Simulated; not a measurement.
# MoS₂, MoSe₂ and MoTe₂: how the bands change down the column

MoS₂, MoSe₂ and MoTe₂ in single layers of one structure, each computed with PBE. They differ in one element alone, S, Se and Te, which stand in one column of the periodic table. Each panel has its zero at its own valence-band top.

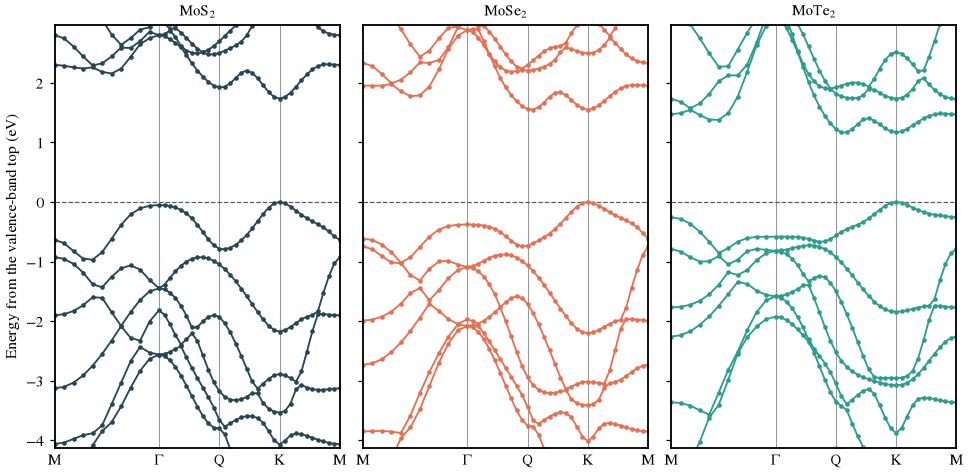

```
compound  a (Å)  gap on the path (eV)           kind  valence top                              conduction bottom
    MoS₂   3.17                  1.74         direct            K                                              K
   MoSe₂   3.29                  1.55         direct            K                                              K
   MoTe₂   3.52                  1.17  nearly direct            K  between Q and K (about 9 % of the way from Q)
```

From MoS₂ to MoTe₂ the gap falls at each step, from 1.74 to 1.17 eV. MoS₂ is direct, MoSe₂ is direct and MoTe₂ is nearly direct. Spin–orbit coupling is left out, which matters most for the heaviest of them.

Run times and hardware (PBE, 3 atoms, k-mesh 12×12×1, cutoff 1800 eV), on shared hosts:

| run | formula | hardware | wall time |
| --- | --- | --- | --- |
| SCF and bands | MoS2 | 4 threads of Intel Xeon at 2.50GHz (Skylake/Cascade Lake) | 78 s |
| SCF and bands | MoSe2 | 4 threads of Intel Xeon at 2.50GHz (Skylake/Cascade Lake) | 63 s |
| SCF, fields at the nuclei and bands | Te2Mo | 4 threads of Arm Neoverse V1 | 49 s |
